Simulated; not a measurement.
# The hydrogen interstitial H_i (antibonding, by P) in BP (F-43m) at charge 0, part 2 of 2

Aim: the structure, spin and electronic states of H_i (antibonding, by P) in BP (F-43m) with charge 0. The model is a cell of 54 host atoms with 1 H put in.

Plane-wave PAW DFT, r2SCAN; relaxation and single points of a defect supercell.

So far: Starting point; Relaxing the atoms, r2SCAN.

## (2) Relaxing the atoms, r2SCAN (continued)

Level of this step: plane-wave PAW DFT, r2SCAN; relaxation of all atoms of a defect supercell; PAW set soft_1.

The steps of the relaxation:

```tsv
step	energy less that of the first step (eV)	largest force component (eV/Å)
1	0.0000	2.0701
2	-1.3431	1.0806
3	-1.7833	0.1697
4	-1.8090	0.0333
5	-1.8085	0.0360
6	-1.8092	0.0199
7	-1.8090	0.0362
8	-1.8094	0.0070
```

Relaxation steps 5, 7 were tried and not accepted.

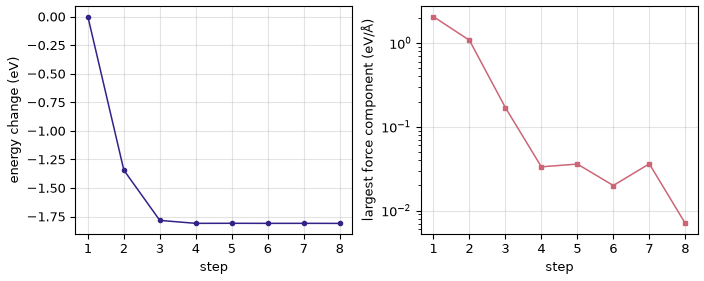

Energy and largest force along the relaxation.

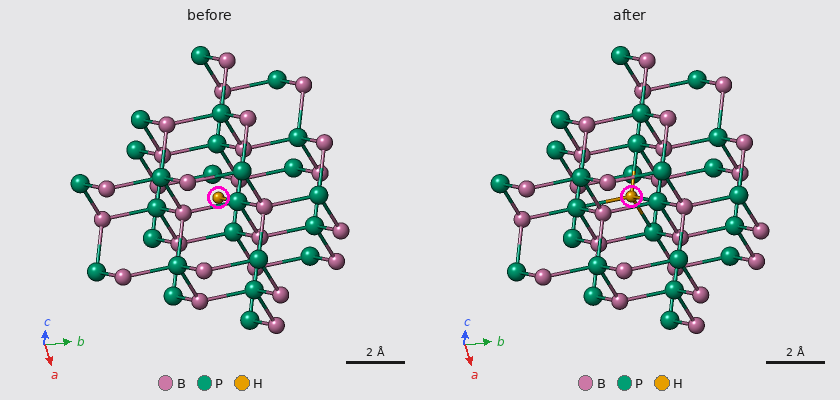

Before and after: the atoms that start within 5 Å of the centre. H55, which moves most, is ringed if it is among them.

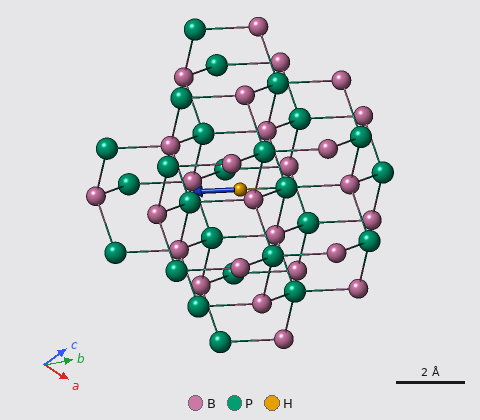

Displacements in the relaxation from the typed sites near the centre, exaggerated, the mean shift taken out; the longest in the cell stands for 0.50 Å.

The atoms that moved most (Å, from the sites as typed, ahead of the random displacement, the mean shift of all atoms taken out):

```tsv
atom	dx	dy	dz	length
H55	-0.290	-0.288	-0.288	0.500
B29	0.005	0.024	0.005	0.025
B33	0.005	0.005	0.024	0.025
B17	0.024	0.005	0.005	0.025
B35	0.010	0.010	0.010	0.018
B27	-0.011	0.006	0.006	0.014
B15	0.006	-0.011	0.006	0.014
B11	0.006	0.006	-0.011	0.014
```

The largest force component ends at 0.0070 eV/Å, within the tolerance of 0.02 eV/Å. The energy fell by 1.81 eV, counted from the randomly displaced start.

Neighbours of H55 at the end:

```tsv
atom	distance (Å)
P10	1.919
P4	1.943
P8	1.943
P46	1.945
B29	2.244
B33	2.244
B17	2.245
B27	2.259
B11	2.260
B15	2.260
```

## (3) Single point on the relaxed structure

This run also reports how far each state near the gap is spread, and the spin density at the nuclei.

The input, q0_M1.point/input.yaml:

```yaml
crystal:
  checkpoint: "../q0_M1.relax.run"
  host: checkpoint
basis:
  ecutwfc: 500
  xc_grid: 2
hamiltonian:
  xc: r2scan
  pseudopotentials: { kind: paw, paw: { folder: soft_1 } }
kpoints:
  mp_grid: { grid: [2, 2, 2], shift: [0.5, 0.5, 0.5] }
magnetization:
  spin_polarized: true
  initial_magnetization: 1
  spin_locking: { lock_magnetization: hard }
scf:
  occupations: { method: fixed }
  max_iter: 60
output:
  forces: true
  eigenvalues: true
  charged_corrections:
    epsilon: 9.31
    static_epsilon: 9.42
    defect_position: [0.189277, 0.522611, 0.522611]
  eigenstates: { localisation: true }
  populations: true
  efg: {}
checkpoint:
  read: "../q0_M1.relax.run"
  write: "../q0_M1.point.run"
  compress: false
  write_wavefunctions: false
  write_every: 100000
```

Run with:

```
$ dft run input.yaml --threads 4 --pin off --max-ram 7536MiB --backend cpu --events-out ev --progress --plain --runs-dir out
```

Numbers of over 12 decimals in the logs are rounded to 6 here.

The program printed:

```text
[...]
crystal.checkpoint: the structure is that of <dir>, a `relax` run, at its step 8: its result, under r2scan at a charge of 0 e; 55 atoms read, 0 with a starting moment; crystal.structure_sha256 for this input is
[...]
Crystal: 55 atoms, lattice volume = 602.196 Å³
Basis set: ecut = 500 eV, 15353 PW (Γ), exchange–correlation on 144×144×144 points (8 copies of the dense FFT grid, shifted against one another)
Bands: 164, of which v1, the nominal top of the filled ones, is band 109 counted from 1 (108 counted from 0)
Symmetry: 1 space group operations
[...]
k-points: 4 of 8 (time reversal used)
[...]
Stability of the state it starts from, as read at its close in the collinear treatment: not read, because the mixer in use, unlike msr1, does not test its closes by its own steps (another_mixer); its run was given moments
Starting moments: Σ|m| = 1 μB on 55 of 55 sites; this step starts from the density that it was given
[...]
SCF iter   1: F=—  HF=-24762.750742 eV  |F-HF|=—  |Δ(HF+E_count)|=         —  Δρ=1.07e-6 (↑1.02e-6 ↓1.07e-6)  dr2=1.37e-8  dr2_τ=1.30e-10  dr2_m=1.75e-11  M=1.000 μB ∫|m|=1.167 μB  β_m=1.20  ethr=2.00e-11  ⟨swp⟩=3.5  Hψ=3082  notcnv=0
[...]
SCF iter   2: F=-24762.750742 eV  HF=-24762.750742 eV  |F-HF|=1.00e-8  |Δ(HF+E_count)|=   8.91e-9  Δρ=7.94e-7 (↑7.82e-7 ↓7.94e-7)  dr2=7.61e-9  dr2_τ=7.30e-11  dr2_m=1.86e-12  M=1.000 μB ∫|m|=1.167 μB  ethr=6.32e-12  ⟨swp⟩=2.0  Hψ=2212  notcnv=0
SCF 1 converged in 2 iterations: F = -24762.750742 eV  dr2 = 7.61e-9
[...]
this state was not tested for a lower state beside it, because the mixer in use, unlike msr1, does not test its closes by its own steps (another_mixer; see scf.mixing.algorithm and scf.lower_state_search)
SCF converged after 2 iterations
Magnetization: 1.0000 μB (109.0000 up, 108.0000 down)
Absolute magnetization: 1.1694 μB (∫|ρ↑−ρ↓|, with the PAW one-centre terms)
[...]
Per-site moments (μB) at R_I (Å): [(0.00132707, 0.797290), (0.00173585, 0.795914), (0.00269183, 0.798167), [... 52 left out ...]
Free energy (F): -24762.750742 eV
[...]
Internal energy: -24762.750742 eV  (E = F + TS)
E sigma→0 (E₀):  -24762.750742 eV
Fermi energy:    9.652002 (↑ 9.628278, ↓ 9.652002) eV
[...]
--- Forces (eV/Å), atoms counted from 1 ---
  atom   1  B      0.00083780    -0.00166116    -0.00102245
  atom   2  P     -0.00017049    -0.00174715    -0.00201546
  [... 1 atom left out ...]
  atom   4  P     -0.00175192     0.00110374     0.00032550
  [... 3 atoms left out ...]
  atom   8  P     -0.00132830    -0.00165641     0.00058093
  [... 1 atom left out ...]
  atom  10  P      0.00648514     0.00484693     0.00699400
  [... 4 atoms left out ...]
  atom  15  B      0.00065593    -0.00072183     0.00075101
  [... 1 atom left out ...]
  atom  17  B     -0.00220778     0.00067134     0.00135099
  [... 9 atoms left out ...]
  atom  27  B      0.00015159     0.00094114    -0.00007569
  [... 1 atom left out ...]
  atom  29  B      0.00087266    -0.00089697     0.00117995
  [... 3 atoms left out ...]
  atom  33  B      0.00197002     0.00107848    -0.00188771
  [... 12 atoms left out ...]
  atom  46  P      0.00114099    -0.00018564    -0.00006643
  [... 8 atoms left out ...]
  atom  55  H      0.00001727    -0.00049593    -0.00044821
  max |Σ_I F_I| component: 5.30e-3 eV/Å
--- PAW observables at the nuclei: V_zz in 10²¹ V/m², potentials from the cell's mean, atoms counted from 1 ---
  [... 6 lines on atoms farther from the defect left out ...]
  atom   4  P  V_zz =    +0.513213   η = 0.4529   by run symmetry: allowed
            electrostatic potential = -1495.828499 V   contact ρ = 16084.160730 e/Å³   contact ρ_s (e/Å³): all electrons +0.439334, valence +0.446219
  [... 6 lines on atoms farther from the defect left out ...]
  atom   8  P  V_zz =    +0.513220   η = 0.4520   by run symmetry: allowed
[...]
atom  10  P  V_zz =    +0.871864   η = 0.0022   by run symmetry: allowed
[...]
atom  15  B  V_zz =    -0.096792   η = 0.2345   by run symmetry: allowed
[...]
atom  17  B  V_zz =    -0.141479   η = 0.3438   by run symmetry: allowed
[...]
atom  27  B  V_zz =    -0.097477   η = 0.2340   by run symmetry: allowed
[...]
atom  29  B  V_zz =    -0.141713   η = 0.3427   by run symmetry: allowed
[...]
atom  33  B  V_zz =    -0.141938   η = 0.3414   by run symmetry: allowed
[...]
atom  46  P  V_zz =    +0.508518   η = 0.4586   by run symmetry: allowed
[...]
atom  55  H  V_zz =    +0.022812   η = 0.0729   by run symmetry: allowed
[...]
--- Band table (eV; the first three rows and the last of 8) ---
[...]
[... further k-points left out ...]
--- Löwdin populations: 55 sites ---
  site symbol       q [e]    m [muB]
     0      B      3.6731     0.0032
     1      P      4.2571     0.0021
  [... 1 atom left out ...]
     3      P      4.2718    -0.0136
  [... 3 atoms left out ...]
     7      P      4.2718    -0.0136
  [... 1 atom left out ...]
     9      P      4.2722    -0.0167
  [... 4 atoms left out ...]
    14      B      3.6655     0.0296
  [... 1 atom left out ...]
    16      B      3.6650     0.0337
  [... 9 atoms left out ...]
    26      B      3.6654     0.0298
  [... 1 atom left out ...]
    28      B      3.6650     0.0339
  [... 3 atoms left out ...]
    32      B      3.6650     0.0339
  [... 12 atoms left out ...]
    45      P      4.2717    -0.0136
  [... 8 atoms left out ...]
    54      H      0.9628     0.5022
  spilling = 0.008586 (of n_electrons = 217.000000)
```

The job ended after 19 s (4 threads of AMD EPYC 9R45, shared host; peak memory 2.9 GiB).

States next to the filling edge at the first k-point, on the run's own zero (eigenstates.tsv). The participation number counts the atoms that a state is spread over, of 55; bands count from 0.

```tsv
spin	band	energy (eV)	occupation	participation	largest share on	share
down	102	8.286	1.00	46.9	B21	0.03
down	103	8.657	1.00	54.2	B53	0.02
down	104	8.658	1.00	54.2	B23	0.02
down	105	8.856	1.00	54.1	B35	0.02
down	106	9.652	1.00	53.8	B53	0.02
down	107	9.652	1.00	53.8	B23	0.02
down	108	10.167	0.00	9.9	H55	0.29
down	109	11.655	0.00	54.1	P38	0.02
down	110	11.655	0.00	54.1	P38	0.02
down	111	11.819	0.00	51.0	P38	0.03
down	112	12.033	0.00	51.9	P6	0.03
up	103	8.637	1.00	54.2	B53	0.02
up	104	8.637	1.00	54.2	B23	0.02
up	105	8.794	1.00	40.5	H55	0.07
up	106	8.945	1.00	17.3	H55	0.20
up	107	9.628	1.00	53.7	B37	0.02
up	108	9.628	1.00	53.7	B37	0.02
up	109	11.640	0.00	54.1	P38	0.02
up	110	11.640	0.00	54.1	P38	0.02
up	111	11.783	0.00	51.2	P38	0.03
up	112	12.016	0.00	51.9	P6	0.03
up	113	12.016	0.00	51.9	P22	0.03
```

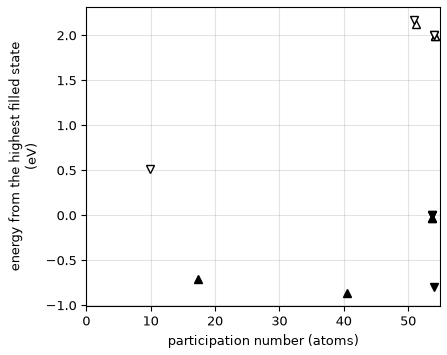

States next to the filling edge at the first k-point: energy against spread. Filled marks are occupied, open marks empty; triangles up and down are the spins.

Under r2SCAN at the first k-point of a 2×2×2 shifted mesh, the highest filled state is spin down, spread over 54 of 55 atoms, and the lowest empty one, 0.51 eV above it, is spin down, spread over 10 of 55 atoms.

Löwdin populations of the atoms near the centre, and their excess over far atoms of the same element, which can also hold differences between inequivalent host sites (the log counts sites from 0):

```tsv
atom	distance from the centre (Å)	electrons	excess
H55	0.50	0.963	-
P10	1.42	4.272	0.013
B33	2.00	3.665	-0.008
B17	2.00	3.665	-0.008
B29	2.00	3.665	-0.008
P8	2.16	4.272	0.013
P46	2.16	4.272	0.013
P4	2.17	4.272	0.013
```

The largest moments in the atoms' spheres: H55 0.38, B35 0.03, B23 0.03, B31 0.03, B53 0.03, B29 0.02 μB.

Isotropic hyperfine couplings from the contact spin densities (Fermi contact term with core polarisation, no dipolar part), the largest:

```tsv
atom	isotope	distance from the centre (Å)	contact spin density (e/Å³)	A (MHz)
H55	1H	0.50	1.49	985.2
P8	31P	2.16	0.439	117.9
P4	31P	2.17	0.439	117.9
P46	31P	2.16	0.438	117.5
P10	31P	1.42	0.365	98.1
B35	11B	3.36	0.181	38.5
B23	11B	4.08	0.180	38.3
B31	11B	4.08	0.180	38.3
B53	11B	4.08	0.179	38.1
B29	11B	2.00	0.148	31.5
```

From the caveats of place-levels on the r2SCAN run of this state at a 2×2×2 shifted mesh, each cut to its opening words:

- charge 0 (1 μB): flagged: stability check not made

## (4) Summary of results

```
charge                                                                 : 0
total moment                                                           : 1.00 μB, locked in the input
energy gained in the first finished relaxation of this state as set up : 1.81 eV, from the start as set up
largest displacement from the places given at the start                : 0.50 Å
neighbours of H55                                                      : P 1.92, P 1.94, P 1.94, P 1.94, B 2.24, B 2.24, B 2.24, B 2.26, B 2.26, B 2.26 Å
highest filled state at the first k-point                              : spin down, spread over 54 of 55 atoms
lowest empty state at the first k-point                                : 0.51 eV above it, spin down, spread over 10 of 55 atoms
largest moment in an atom's sphere                                     : 0.38 μB on H55
largest contact hyperfine coupling                                     : 985 MHz (1H, H55)
```

In words: At charge 0 the cell relaxes by 1.81 eV from its start (a figure that depends in part on that start) in its first finished relaxation; after the last one (r2SCAN) atoms stand up to 0.50 Å from the places given at the start; at the first k-point the highest filled state is spread over 54 of 55 atoms and the lowest empty one lies 0.51 eV above it. place-levels (r2SCAN) holds charge 0 at 1 μB, and puts (+1/0) at 0.73 eV (no change of the lowest state) and (0/−1) at 0.63 eV (no change of the lowest state) above the valence top, with a gap of 1.34 eV. The energy fell by 1.809 eV from the randomly displaced start; against the sites as typed, H55 ends farthest off, by 0.50 Å, once the mean shift is taken out. Keep in mind: r2SCAN makes the gap too small and tends to spread out bound carriers.

[Logs are printed without paths, hosts, clocks, repeated set-up lines and the standing remarks that a program may print on its own settings, such as how far it seeks lower states.]

[Hosts, paths, dates, database ids (printed as entryN), source tags and the programs' standing remarks are cut or masked in the printed files.]

[A defect's name tells the site on which it was built; relaxed atoms can leave that site.]

[For some hosts the program warned that the k-mesh of the response run may be too coarse for force constants and the static dielectric constant; such warnings are not shown here.]
